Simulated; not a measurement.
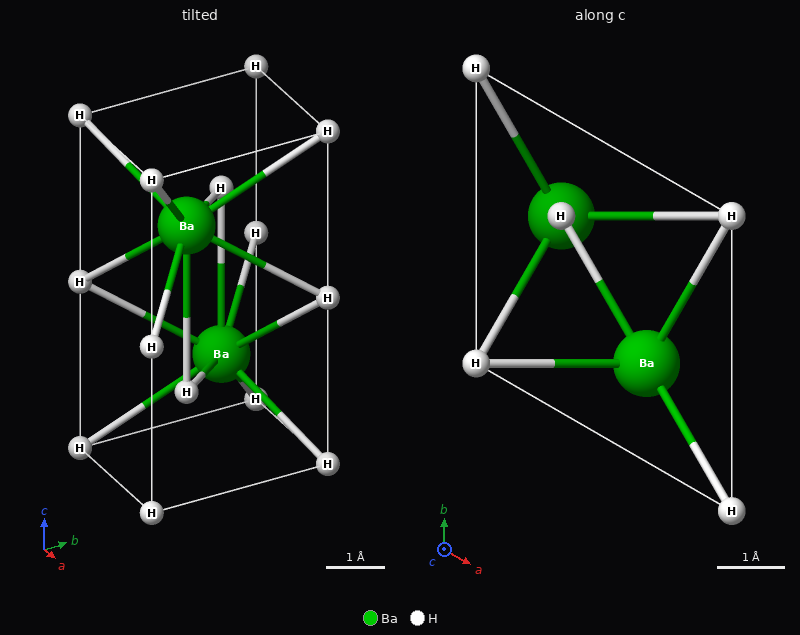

Drawn in the ball-and-stick manner and seen slightly off an axis and along the c axis. The parallelepiped is the conventional unit cell.

BaH₂, Ni₂In type, space group P6_3/mmc (No. 194), a = 4.437 Å, b = 4.437 Å, c = 6.003 Å, α = 90.00°, β = 90.00°, γ = 120.00°. The structure comes from a structure listed in the Materials Project. Earlier steps of the study, as a rule a relaxation of our own, may have changed the cell and positions, so they can lie some per cent off the listed ones. A calculation with the program used it as input.

This one geometry was computed with an electronic-structure code (DFT, plane waves, PAW) at six levels of theory: dielectric-dependent PBE0 (fraction 1/eps_inf of PBE), r2SCAN, PBE0, PBE with spin-orbit coupling, HSE06 and LDA. It was relaxed beforehand with r2SCAN.

Q: Which level gives the highest pressure at this volume, and what does that say about its equilibrium volume?

A: Highest: dielectric-dependent PBE0 (fraction 1/eps_inf of PBE) (-0.1 GPa), r2SCAN (0.0 GPa), PBE0 (-0.2 GPa), PBE with spin-orbit coupling (0.1 GPa) and HSE06 (-0.2 GPa), which points to the largest equilibrium volume. Lowest, with the smallest volume: LDA (-3.0 GPa). Levels within 0.5 GPa of each other can't be told apart.

Q: How does the band gap change with the level of theory?

A: LDA: a gap of 1.47 eV, indirect; PBE with spin-orbit coupling: a gap of 1.79 eV, indirect; r2SCAN: a gap of 2.28 eV, indirect; HSE06: a gap of 2.66 eV, indirect; dielectric-dependent PBE0 (fraction 1/eps_inf of PBE): a gap of 3.03 eV, indirect; PBE0: a gap of 3.34 eV, indirect.

Q: Collect the results in a table.

A:
| level | cutoff (eV) | k-mesh of the run's cell | gap (eV) | pressure (GPa) |
| --- | --- | --- | --- | --- |
| dielectric-dependent PBE0 (fraction 1/eps_inf of PBE) | 420 | 6×6×4 | 3.03 | -0.1 |
| r2SCAN | 500 | 6×6×4 | 2.28 | 0.0 |
| PBE0 | 420 | 6×6×4 | 3.34 | -0.2 |
| PBE with spin-orbit coupling | 420 | 6×6×4 | 1.79 | 0.1 |
| HSE06 | 420 | 6×6×4 | 2.66 | -0.2 |
| LDA | 420 | 6×6×4 | 1.47 | -3.0 |

Gaps are taken on the k-mesh or band path of each run.

Timing: 6 timed runs behind this (inputs of 6 atoms) took 0.95 to 91 s of wall time each (median 37 s), on 4 threads of Arm Neoverse V2. Among them: LDA single point, 0.95 s; r2SCAN single point, 2.4 s; PBE0 single point, 66 s; HSE06 single point, 68 s. Launch command: `dft run input.yaml --threads 4 --pin off --max-ram 5529MiB --backend cpu --events-out ev --progress --plain --runs-dir out`. Each time covers all that its run computed. The hosts were shared, so the times are rough. The program was a development build.
